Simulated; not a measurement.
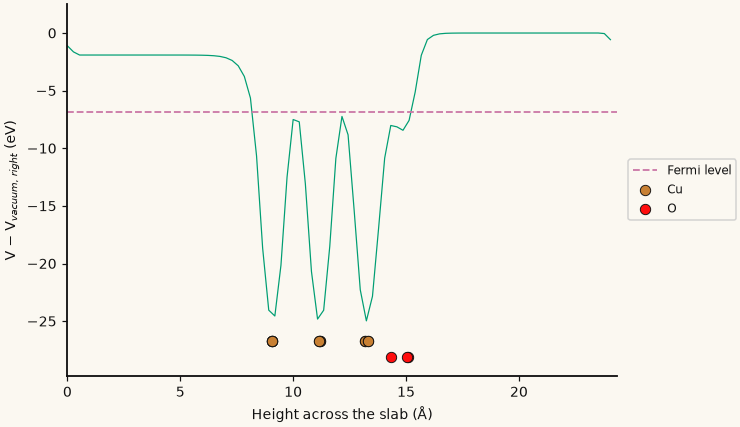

Plane-averaged electrostatic potential energy of an electron across the slab; circles at the bottom mark the heights of the atoms.

The input:

```
crystal:
  lattice:
    - [5.0393684366, 0.0, 0.0]
    - [-2.5196842183, 4.3642210851, 0.0]
    - [0.0, 0.0, 24.3237270985]
  atoms:
    - { symbol: Cu, position: [0.3333333333, 0.1666666667, 0.3288969641] }
    - { symbol: Cu, position: [0.3333333333, 0.6666666667, 0.3288969641] }
    - { symbol: Cu, position: [0.8333333333, 0.1666666667, 0.3288969641] }
    - { symbol: Cu, position: [0.8333333333, 0.6666666667, 0.3288969641] }
    - { symbol: Cu, position: [0.6680179657, 0.3339148631, 0.415646548] }
    - { symbol: Cu, position: [0.6662821191, 0.8330515994, 0.4156053474] }
    - { symbol: Cu, position: [0.1697178072, 0.3327363314, 0.4143207662] }
    - { symbol: Cu, position: [0.1696993715, 0.8367815281, 0.4143142024] }
    - { symbol: Cu, position: [-0.0032373813, 0.4982259338, 0.4978222215] }
    - { symbol: Cu, position: [-0.0074380826, -0.0038784433, 0.4978191251] }
    - { symbol: Cu, position: [0.5160046102, 0.495213611, 0.5030801254] }
    - { symbol: Cu, position: [0.5159709437, 0.0204407714, 0.5030670476] }
    - { symbol: O, position: [0.3276796005, 0.663678832, 0.5442777004] }
    - { symbol: O, position: [0.096750181, 0.0481876642, 0.5757889991] }
    - { symbol: O, position: [0.4007974978, 0.2002194118, 0.5736316076] }
basis:
  ecutwfc: 420
kpoints:
  mp_grid: { grid: [4, 4, 1] }
hamiltonian:
  xc: pbe
  dispersion: d3bj
scf:
  occupations: { method: gaussian, width: 0.1 }
output:
  forces: true
  eigenvalues: true
  write_density: true
  volumetric_format: npy
efield:
  axis: 3
  dipole_correction: true
  ramp_width: 0.04
```

Run as:
```bash
dft run input.yaml --threads 4 --pin off --max-ram 10240MiB --backend cpu --events-out ev --progress --plain --runs-dir out
```

> What is the work function?

The work function is 6.87 eV at the right face and 4.96 eV at the left.

> How thick are slab and vacuum?

The outermost atoms are 6.0 Å apart, which leaves 18.3 Å of vacuum in a cell 24.3 Å high.

> Do the two faces differ, and what does that say about the slab's dipole?

The vacuum level is 1.91 eV higher at the right than at the left, so the slab carries a dipole along its normal; the ramp in the vacuum, at or near the edge of the plot, is the dipole correction that keeps each side flat.

Run time: the PBE+D3(BJ) single point behind this (15 atoms in its input) needed 29 s of wall time on 4 threads of Arm Neoverse V1, with a peak memory of 1.9 GiB. The host was shared with other jobs. The program was a development build.
